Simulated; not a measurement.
# Simulated XPS, UPS and emission spectra of CsSnBr3

Aim: the valence spectrum of CsSnBr3 from He I to hard X-rays, and which orbitals make each feature.

Method: DFT, PBE, plane-wave PAW, default files, scalar-relativistic, in the first sound run; inputs show where later runs differ.

**1. The structure**

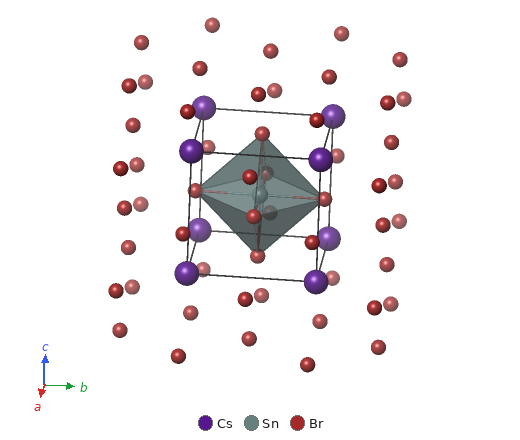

The cell as given, slightly off an axis (caesium purple, tin teal, bromine red). Some periodic images of atoms are drawn too.

Structure file:

```cif
data_structure
_symmetry_space_group_name_H-M 'P 1'
_symmetry_Int_Tables_number 1
_cell_length_a 5.8390
_cell_length_b 5.8390
_cell_length_c 5.8390
_cell_angle_alpha 90.000
_cell_angle_beta 90.000
_cell_angle_gamma 90.000
_cell_volume 199.07
loop_
_atom_site_label
_atom_site_type_symbol
_atom_site_fract_x
_atom_site_fract_y
_atom_site_fract_z
_atom_site_occupancy
Cs1 Cs 0.00000 0.00000 0.00000 1
Sn2 Sn 0.50000 0.50000 0.50000 1
Br3 Br 0.00000 0.50000 0.50000 1
Br4 Br 0.50000 0.50000 0.00000 1
Br5 Br 0.50000 0.00000 0.50000 1
```

**2. The base run**

First the ground state, then the DOS by atom and shell, which the cross sections turn into spectra. The DOS is taken on a denser mesh than the density.

input.yaml

```yaml
crystal:
  lattice:
    - [5.83900561, 0.0, 0.0]
    - [0.0, 5.83900561, 0.0]
    - [0.0, 0.0, 5.83900561]
  atoms:
    - { symbol: Cs, position: [0.0, 0.0, 0.0] }
    - { symbol: Sn, position: [0.5, 0.5, 0.5] }
    - { symbol: Br, position: [0.0, 0.5, 0.5] }
    - { symbol: Br, position: [0.5, 0.5, 0.0] }
    - { symbol: Br, position: [0.5, 0.0, 0.5] }
kpoints:
  mp_grid: { grid: [4, 4, 4] }
  band_path:
    path:
      - [[0.0, 0.0, 0.0], [0.0, 0.5, 0.0], [0.5, 0.5, 0.0], [0.0, 0.0, 0.0], [0.5, 0.5, 0.5], [0.0, 0.5, 0.0]]
      - [[0.5, 0.5, 0.5], [0.5, 0.5, 0.0]]
    npoints: 15
scf:
  occupations: { method: fermi_dirac, width: 0.02 }
  n_extra_bands: 14
hamiltonian:
  xc: pbe
  pseudopotentials: { kind: paw }
output:
  forces: true
  stress: true
  dos:
    projected: true
    de: 0.05
    e_range: [-36, 12]
    nscf_kmesh: { grid: [8, 8, 8] }
  fatbands: true
  write_density: true
  write_potential: true
  elf: true
  volumetric_format: npy
```

Launch:

```sh
$ dft run input.yaml --threads 2 --pin off --max-ram 4096MiB --backend cpu --events-out ev --progress --plain --runs-dir out
```

Numbers of over 12 decimals in the logs are rounded to 6 here.

Log:

```text
scf.n_extra_bands = 14 over 22 filled bands (N_el = 44.0): the run solves 36 bands
Engine: dft, aarch64-unknown-linux-gnu
Pseudopotentials: kind: paw
Pseudopotential: Cs, paw, valence charge 9, recommended cutoff 420 eV (normal), Cs.paw
Pseudopotential: Sn, paw, valence charge 14, recommended cutoff 420 eV (normal), Sn.paw
Pseudopotential: Br, paw, valence charge 7, recommended cutoff 420 eV (normal), Br.paw
Functional definition: PBE
  parameter kappa = 0.804
  parameter beta = 0.066725
  exchange = pbe_x(kappa = kappa, mu = beta*pi^2/3)
  correlation = pbe_c(beta = beta)
Crystal: 5 atoms, lattice volume = 199.075 Å³
Basis set: ecut = 420 eV, 3887 PW (Γ), exchange–correlation on 80×80×80 points (8 copies of the dense FFT grid, shifted against one another)
Bands: 36, of which v1, the nominal top of the filled ones, is band 22 counted from 1 (21 counted from 0)
Symmetry: 48 space group operations
Space group: Pm-3m (ITA 221), of the structure as read, at distance tolerance 5.8e-5 Å
k-points: 10 of 64
Non-local potential: Cs, projectors of the file, l = 0: 3, l = 1: 2, l = 2: 2, l = 3: 2
Non-local potential: Sn, projectors of the file, l = 0: 2, l = 1: 2, l = 2: 2, l = 3: 2
Non-local potential: Br, projectors of the file, l = 0: 2, l = 1: 2, l = 2: 2
PAW form: soft (Blöchl's): semilocal exchange-correlation on the pseudo side does not see the compensation charge
PAW one-centre angular grid: Cs, 194 points (default); XC on 64 Gauss nodes
PAW one-centre angular grid: Sn, 590 points (default); XC on 64 Gauss nodes
PAW one-centre angular grid: Br, 110 points (default); XC on 64 Gauss nodes
Initial density: superposition of atomic densities (neutral atoms: chi_scale 0, normalization atom), corrected by the library's trained network
Initial wavefunctions: pseudopotential atomic-orbital guess
Functional: x = pbe(κ = 0.804, μ = 0.219515), c = pbe(β = 0.066725)
SCF iter   1: F=—  HF=-20050.677751 eV  |F-HF|=—  |Δ(HF+E_count)|=         —  Δρ=1.34e-3  dr2=8.39e-3  ethr=1.77e-3  ⟨swp⟩=7.4  Hψ=2006  notcnv=0  defer=18
preconditioner: auto → Resta (q_TF=auto, 2.121 Å⁻¹)  ε∞=2.8  [insulator: Δε(μ)=0.517 eV  Ē_g=9.994 eV  σ=0.020 eV  W_gap=1.00  n_scr=26 (ndim 8)  ℏωp=13.4 eV  f_vac=0.047  D(μ)=0.00/eV (n_scr^D=0)  ε∞_Penn≈2.8]
SCF iter   2: F=—  HF=-20050.676183 eV  |F-HF|=—  |Δ(HF+E_count)|=   1.57e-3  Δρ=6.62e-4  dr2=2.07e-3  ethr=1.91e-5  ⟨swp⟩=2.5  Hψ=679  notcnv=0  defer=62
SCF iter   3: F=—  HF=-20050.675660 eV  |F-HF|=—  |Δ(HF+E_count)|=   5.22e-4  Δρ=1.87e-4  dr2=1.72e-4  ethr=4.70e-6  ⟨swp⟩=2.5  Hψ=581  notcnv=0  defer=62
SCF iter   4: F=—  HF=-20050.675620 eV  |F-HF|=—  |Δ(HF+E_count)|=   3.99e-5  Δρ=6.69e-5  dr2=2.02e-5  ethr=3.90e-7  ⟨swp⟩=2.5  Hψ=483  notcnv=0  defer=62
SCF iter   5: F=—  HF=-20050.675596 eV  |F-HF|=—  |Δ(HF+E_count)|=   2.47e-5  Δρ=2.32e-5  dr2=1.82e-6  ethr=4.60e-8  ⟨swp⟩=2.2  Hψ=446  notcnv=0  defer=62
SCF iter   6: F=-20050.675596 eV  HF=-20050.675596 eV  |F-HF|=4.30e-8  |Δ(HF+E_count)|=   7.88e-7  Δρ=4.11e-6  dr2=3.74e-8  ethr=2.27e-10  ⟨swp⟩=15.6  Hψ=3230  notcnv=0
SCF 1 converged in 6 iterations: F = -20050.675596 eV  dr2 = 3.74e-8
  greatest PAW one-centre occupation: 0.993 electrons in one spin orbital (limit 2), on the Sn atom at site 1 (counted from 0), in its partial waves of l = 2
NSCF: frozen V_eff on 92 k-points
NSCF: frozen V_eff on 35 k-points
SCF converged after 6 iterations
Free energy (F): -20050.675596 eV
Harris-Foulkes:  -20050.675596 eV  (|F-HF|=4.30e-8)
Internal energy: -20050.675596 eV  (E = F + TS)
E sigma→0 (E₀):  -20050.675596 eV
Entropy (-TS):   -0.000000 eV (-0.000 meV/atom)
Fermi energy:    4.779742 eV
--- Per-component energies (eV) ---
  E_band       = -288.741412
  E_kinetic    = 726.629970
  E_local      = -2535.016494  (includes V_loc(G=0)·N_el)
  E_nonlocal   = 207.864017
  E_hartree    = 1124.242048
  E_xc         = -1351.479129
  E_vxc        = -533.913523  (∫ρ·V_xc dr)
  E_paw        = -15938.106231  (= ΣΔE_a)
  E_vpaw       = -402.792779  (= ΣTr[D̂ρ^β])
  E_aug_tail   = -0.000002  (compensation charges beyond the density's cutoff)
  E_ewald      = -2284.809775
  E_smearing   = -0.000000  (= −TS)
  E_closure    = 0.000000  (closes the sum)
  Σ components = -20050.675596   (vs F -20050.675596, Δ=0.00e0)
--- Forces (eV/Å), atoms counted from 1 ---
  atom   1  Cs    -0.00000000     0.00000000    -0.00000000
  atom   2  Sn     0.00000000     0.00000000     0.00000000
  atom   3  Br     0.00000000    -0.00000000    -0.00000000
  atom   4  Br     0.00000000    -0.00000000     0.00000000
  atom   5  Br     0.00000000     0.00000000     0.00000000
  max |Σ_I F_I| component: 6.16e-29 eV/Å
--- Stress (GPa, compression-positive) ---
        0.767639       0.000000       0.000000
       -0.000000       0.767639      -0.000000
       -0.000000       0.000000       0.767639
  P = ⅓ Tr σ = 0.7676 GPa (7.676 kbar)
--- Band table (eV; the first three rows and the last of 10) ---
  k-point 0: bands = [... 18 lower, 1.5416, 1.6728, 1.6728, 1.6728, 6.7870, 7.8275, 7.8275, 8.4760, ... 10 higher]
  k-point 1: bands = [... 18 lower, 1.4730, 1.6066, 1.6066, 1.7785, 7.3582, 7.7611, 8.2153, 8.2805, ... 10 higher]
  k-point 2: bands = [... 18 lower, 1.4077, 1.5559, 1.5559, 2.5529, 6.0225, 8.2214, 8.8556, 8.8695, ... 10 higher]
  k-point 9: bands = [... 18 lower, 2.0391, 2.0391, 2.0391, 4.5424, 5.0391, 5.0391, 5.0391, 8.2729, ... 10 higher]
```

Run time: 19 s. Hardware: 2 threads of Arm Neoverse V2, shared host; peak memory 0.61 GiB.

Numbers from this step:

```
free energy                                    : -20050.6756 eV
Fermi energy                                   : 4.780 eV
gap by band count                              : 0.4967 eV
symmetry operations                            : 48
pressure                                       : 0.7676 GPa
zero of energy                                 : Fermi level
share of occupied states in no projected shell : 0.003 of the occupied states in the window
DOS at the Fermi level                         : 0 states/eV/cell
gap on the path                                : 0.497 eV
```

The electronic bands at the labelled points (eV, zero at the Fermi level; v1 is the highest filled band, c1 the lowest empty one):

```
    point     v4     v3     v2     v1    c1    c2    c3    c4
        Γ  -3.24  -3.11  -3.11  -3.11  2.01  3.05  3.05  3.70
        X  -3.37  -3.22  -3.22  -2.23  1.24  3.44  4.08  4.09
        M  -3.49  -3.49  -2.75  -1.21  0.79  0.79  3.69  4.16
        Γ  -3.24  -3.11  -3.11  -3.11  2.01  3.05  3.05  3.70
        R  -2.74  -2.74  -2.74  -0.24  0.26  0.26  0.26  3.49
        X  -3.37  -3.22  -3.22  -2.23  1.24  3.44  4.08  4.09
jump to R  -2.74  -2.74  -2.74  -0.24  0.26  0.26  0.26  3.49
        M  -3.49  -3.49  -2.75  -1.21  0.79  0.79  3.69  4.16
```

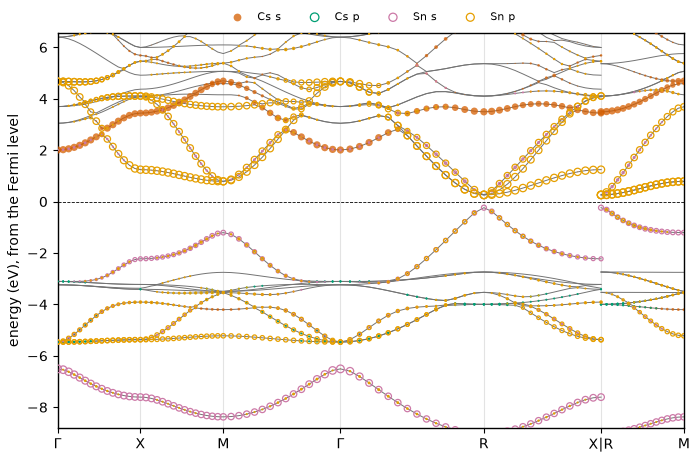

Electronic bands along the path; dots are coloured as in the legend, and their area grows with the weight.

The DOS has structure finer than the step of the table below, so its rows give means over 2 eV, whole bins alone (the curve runs from -24.0 to 6.53 eV). Peaks (eV: height): total -22.5: 120, -15.5: 23.7, -9.3: 59.0, -3.2: 18.0; Br 4p -4.1: 8.64, -3.2: 17.6; Cs 5p -9.3: 58.4; Sn 5s -15.7: 0.435, -8.3: 1.15, -2.2: 0.379; Sn 5p -15.5: 1.99, 1.2: 1.65, 3.6: 1.63, 3.8: 1.79.

* holds the states left over by the projection beside any projected weight of its own. Table of DOS by E, zero at the Fermi level; means over each step; 7 of 10 lines; values in states/eV/cell:

```
E (eV)  total    Br 4p    Cs 5p    Sn 5s    Sn 5p    Br 4s   Cs 6p*
   -22   6.00  0.00610        0   3.0e-5  0.00143  0.00380        0
   -20      0        0        0        0        0        0        0
   -18      0        0        0        0        0        0        0
   -16   3.00  0.00388  0.00130   0.0446    0.164     2.73        0
   -14      0        0        0        0        0        0        0
   -12      0        0        0        0        0        0        0
   -10   3.00   0.0216     2.97  0.00128  0.00375  0.00329   2.5e-4
    -8  0.984    0.308   7.7e-5    0.616   0.0186   0.0371  0.00314
    -6  0.896    0.625        0   0.0144    0.246  0.00490  0.00551
    -4   6.40     5.89        0   0.0507    0.285   0.0366   0.0665
    -2   1.70     1.36        0    0.220   0.0906   0.0144   0.0149
     0  0.325   0.0313        0  0.00585    0.245   0.0284   0.0137
     2   1.76    0.293        0   0.0305     1.06    0.105    0.112
     4   5.96    0.371        0  0.00885    0.748   0.0255     4.22
```

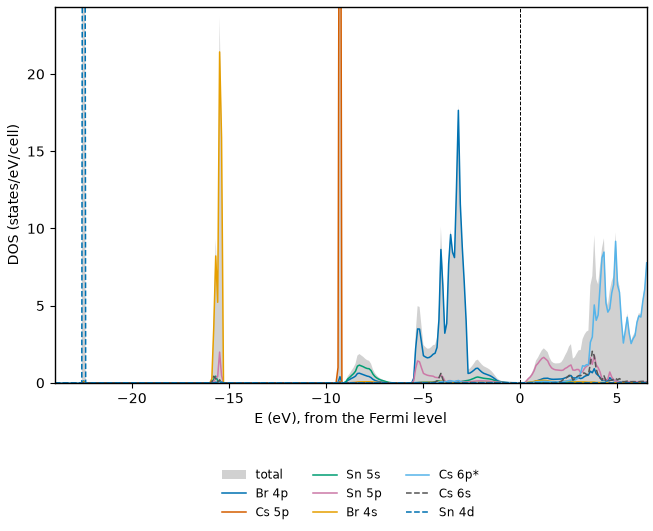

DOS against E. The peaks of deep states run off the scale.

Simulated valence spectra by photon energy, shown to 13 eV, since a deeper line would dwarf them at some energies; the 100 % can be that line's tail at the edge; this run's widths, added to any smearing of the DOS itself: Gaussian 0.15 eV, Lorentzian 0.05 eV. The intensity by binding energy, zero at the Fermi level; values in % of the maximum within 13 eV:

```
binding energy (eV)  21.2 eV  100 eV  1486.7 eV  5950 eV  9251.7 eV
                 -1   0.0478  0.0496     0.0237   0.0143     0.0131
                  0   0.0860  0.0829     0.0409   0.0249     0.0231
                  1    0.788    1.08      0.447    0.356      0.377
                  2     5.78    7.02       3.02     2.27       2.35
                  3     67.3    40.4       25.4     12.6       10.0
                  4     44.1    28.9       17.3     9.00       7.45
                  5     16.3    10.8       6.74     3.78       3.21
                  6    0.303   0.276      0.153   0.0969     0.0890
                  7    0.302    1.72      0.493    0.563      0.674
                  8        -    12.9       3.79     4.16       4.97
                  9        -    4.07       3.18     3.19       3.26
                 10        -   0.484      0.399    0.394      0.397
                 11        -   0.172     0.0875   0.0828     0.0852
                 12        -   0.165     0.0552   0.0517     0.0553
```

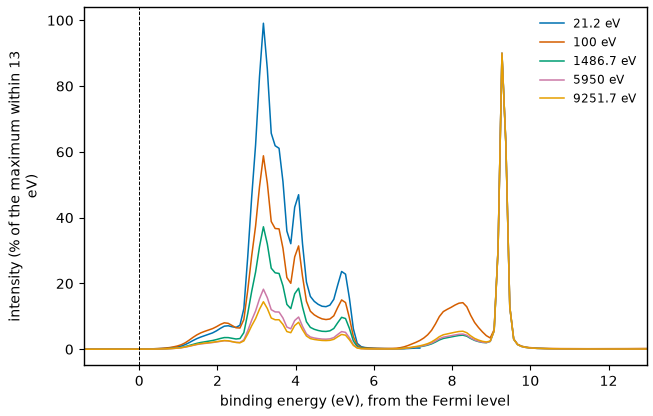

Intensity against binding energy.

Maxima picked by a test of local sharpness, so broad peaks and shoulders can be missing; peaks within 0.45 eV of a curve's cut are left out. Valence peaks, by row:

```
photon energy (eV)  binding energy (eV)  height (% of the maximum within 13 eV)  main shell  its share (%)
              21.2                  5.2                                   24.21       Br 4p          92.35
              21.2                 4.05                                   49.37       Br 4p          98.68
              21.2                  3.2                                     100       Br 4p          99.81
              21.2                 2.25                                   7.184       Br 4p           97.5
               100                22.45                                    2839       Sn 4d           95.5
               100                15.45                                   316.7       Br 4s          98.96
               100                  9.3                                     100       Cs 5p          98.25
               100                 8.25                                   14.22       Sn 5s          72.12
               100                  5.2                                   15.27       Br 4p          85.25
               100                 4.05                                   32.79       Br 4p          86.47
               100                  3.2                                   59.33       Br 4p           97.9
               100                  2.2                                   8.093       Br 4p          49.91
              1487                22.45                                   492.4       Sn 4d          93.35
              1487                15.45                                   64.32       Br 4s          97.52
              1487                  9.3                                     100       Cs 5p          99.25
              1487                 8.25                                   4.285       Sn 5s          53.22
              1487                  5.2                                   9.925       Br 4p          83.95
              1487                 4.05                                   19.44       Br 4p          93.38
              1487                  3.2                                   37.56       Br 4p          98.99
              5950                22.45                                   154.9       Sn 4d          68.07
              5950                15.45                                   80.11       Br 4s          98.36
              5950                  9.3                                     100       Cs 5p          99.48
              5950                 8.25                                   4.624       Sn 5s          72.65
              5950                  5.2                                    5.48       Br 4p          73.52
              5950                 4.05                                   10.21       Br 4p          85.96
              5950                  3.2                                    18.4       Br 4p           97.7
              9252                 22.5                                     131       Cs 5s          61.33
              9252                15.45                                   95.29       Br 4s          98.65
              9252                  9.3                                     100       Cs 5p           99.5
              9252                 8.25                                    5.49       Sn 5s          78.79
              9252                  5.2                                   4.585       Br 4p          68.83
              9252                 4.05                                   8.511       Br 4p          80.77
              9252                  3.2                                   14.57       Br 4p          96.67
```

The intensity has structure finer than the step of the table below, so its rows give means over 2 eV, whole bins alone (the curve runs from -24.0 to 1.43 eV). Peaks (eV: height): Br K-beta valence -3.5: 100.0; Br L3-N1 -15.5: 99.8.

Shapes are the site's partial DOS without matrix elements, which overweights lines from ligand s bands. Table of intensity by emission energy less the core level's binding energy, zero at the Fermi level; means over each step; values in % of the unpolarised maximum:

```
emission energy less the core level's binding energy (eV)  Br K-beta valence  Br L3-N1
                                                      -22              0.719      1.02
                                                      -20              0.841      2.00
                                                      -18               1.09      7.44
                                                      -16               1.51      65.0
                                                      -14               2.17      24.5
                                                      -12               3.51      3.43
                                                      -10               7.19      1.57
                                                       -8               15.3      1.71
                                                       -6               37.1     0.994
                                                       -4               87.7      1.35
                                                       -2               59.3     0.752
                                                        0               17.5     0.292
```

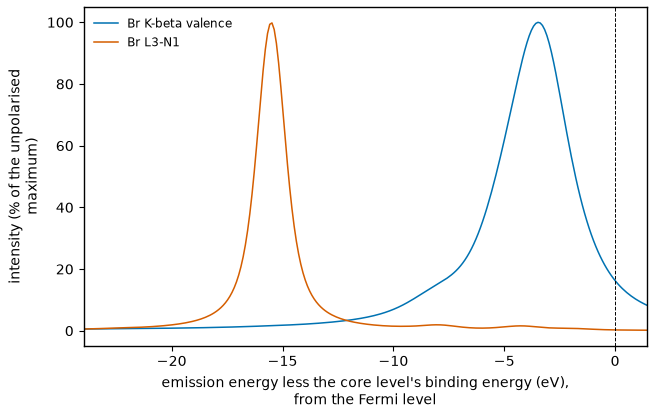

Intensity against emission energy less the core level's binding energy.

Sums over each group's atoms; left-over states aren't shared out by site. Site centres, by row:

```
group  element  shell  occupied states  centre of occupied part (eV)  centre up to the window's top (eV)
  Cs1       Cs     5s            1.993                         -22.5                               -22.5
  Cs1       Cs     6s            0.256                          -8.7                               2.051
  Cs1       Cs     5p            5.943                        -9.303                              -9.303
  Sn2       Sn     5s            1.905                        -6.753                              -6.361
  Sn2       Sn     5p            1.624                        -6.732                            -0.06783
  Sn2       Sn     4d            9.999                        -22.43                              -22.43
  Br3       Br     4s            5.663                        -15.18                              -14.24
  Br3       Br     4p            16.43                        -3.778                              -3.218
```

The broadened DOS, unweighted empty DOS by E, zero at the Fermi level; read off at these points:

```
E (eV)  broadened DOS, unweighted empty DOS (states/eV/cell)
 -0.50                                                2.9e-5
  0.00                                                0.0247
  0.50                                                 0.527
  1.00                                                  1.71
  1.50                                                  1.72
  2.00                                                  1.39
  2.50                                                  1.96
  3.00                                                  2.20
  3.50                                                  4.56
  4.00                                                  7.42
  4.18                                                  7.52
  4.50                                                  6.72
  5.00                                                  6.51
  5.50                                                  3.73
```

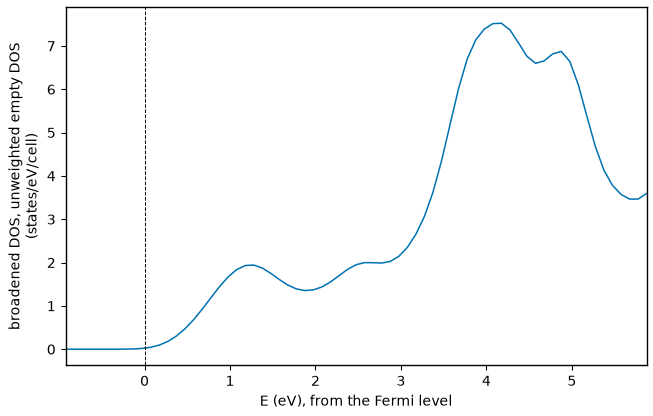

Broadened DOS, unweighted empty DOS, plotted against E.

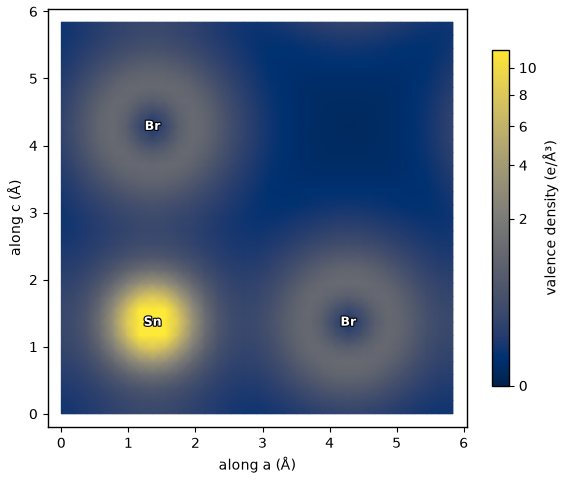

Valence density in the ac plane at fractional y = 0.500, with atoms of Sn and Br within 0.2 Å of it. It is the smooth field of the valence electrons, not physical close to the nuclei. The map starts off the cell's origin, so that atoms lie inside it. The colour scale is stretched toward low values.

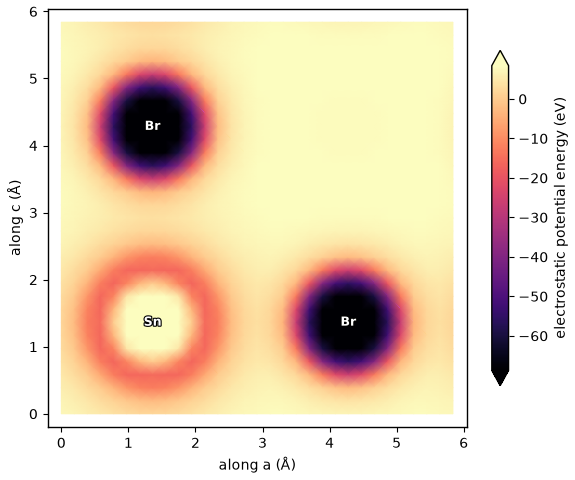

Electrostatic potential energy in the ac plane at fractional y = 0.500, with atoms of Sn and Br within 0.2 Å of it. With pseudopotentials it is smooth inside the atoms' cores, unlike the true potential. The map starts off the cell's origin, so that atoms lie inside it.

(Continued in part 2 of 4.)

[Logs are printed without paths, hosts, clocks, repeated set-up lines and the standing remarks that a program may print on its own settings, such as how far it seeks lower states.]

[Hosts, paths, dates, database ids (printed as entryN), source tags and the programs' standing remarks are cut or masked in the printed files.]

[Maps of the electrostatic potential energy from the program leave out the sawtooth potential of an applied field or a dipole correction, so their vacuum need not be flat; work functions include it.]

[Peak lists hold at most the 14 tallest peaks of each spectrum; further lines can be left out.]
